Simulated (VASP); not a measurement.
# Ti₂InC: electron bands

Ti₂InC (space group P6₃/mmc, No. 194), with a = 3.177 Å and c = 14.316 Å. These bands were taken from an r²SCAN calculation by VASP (11 × 11 × 3 k-points). Dots are the computed points. Zero is the Fermi level.

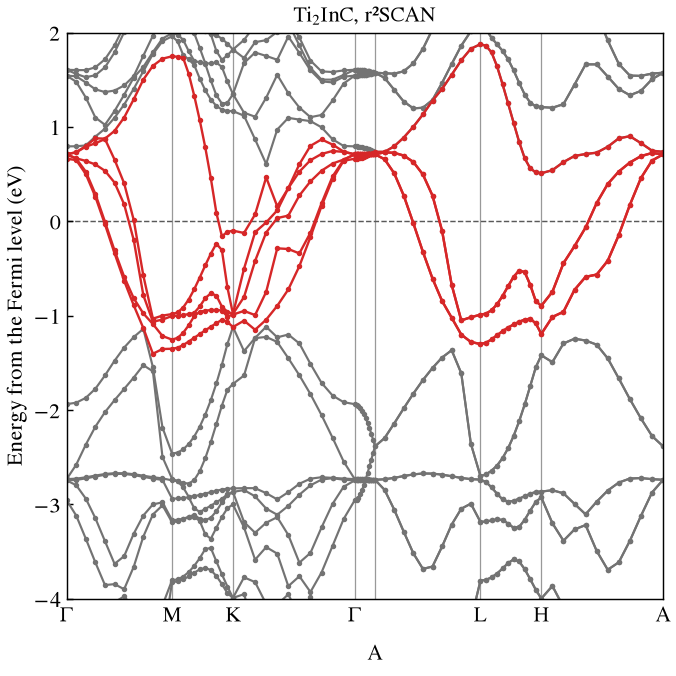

Five bands cross the Fermi level on these lines, so there is no gap. The lowest of them runs from −1.40 eV between M and Γ (about 18 % of the way from M) to 0.71 eV at A. Another, higher up, runs from −1.30 eV at L to 0.71 eV at Γ and A. Spin–orbit coupling is left out; with In in the crystal it would split and shift some of these bands, gaps included. The structure is taken as given: this run doesn't tell whether it is the form that the compound takes at room conditions.

Measured cost: 2.5 min on 8 MPI ranks of Intel Xeon 6975P-C (Granite Rapids), shared host (VASP, SCF and bands, r2SCAN, Ti2InC, 8 atoms, k-mesh 11×11×3, cutoff 520 eV).
